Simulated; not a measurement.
# Band structure of Sr₂NH

Sr₂NH, trigonal, space group R3̄m (No. 166), with a = 3.766 Å and c = 18.730 Å. The plot shows bands calculated with the PBEsol functional (a plane-wave cutoff of 420 eV and 9 × 9 × 9 k-points). Dots are the computed points. Zero is the top of the valence band.

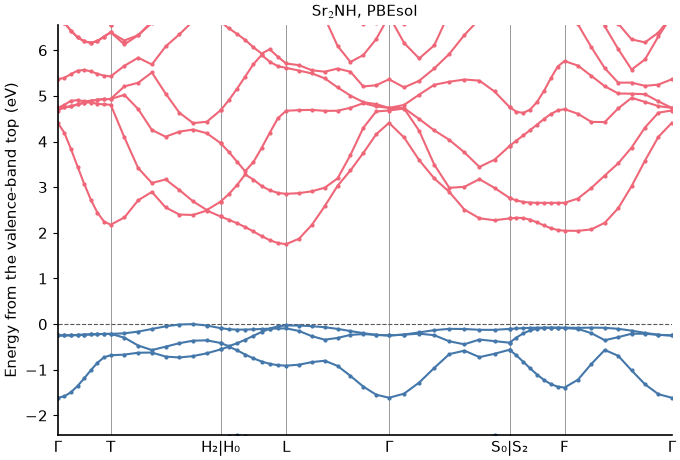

## Read from the plot

1. Where on the path does the valence band peak?
2. Where does the lowest empty state lie?
3. Is the gap on this path direct, and how large is it?

## Answers

1. Between H₂ and T (about 25 % of the way from H₂).
2. At L.
3. Indirect, 1.75 eV; the smallest vertical gap is 1.78 eV.

PBEsol as a rule gives too small a gap, so the measured one is probably larger. The structure is taken as given: this run doesn't tell whether it is the form that the compound takes at room conditions.

Measured cost of the runs behind these results (PBEsol, Sr2HN, 4 atoms, k-mesh 9×9×9, cutoff 420 eV), all on 2 threads of Arm Neoverse V2, shared host:

| run | dense mesh | wall time |
| --- | --- | --- |
| cell relaxation | – | 6.4 s |
| SCF, dense-mesh levels and bands, from a saved state | 18×18×18 | 18 s |
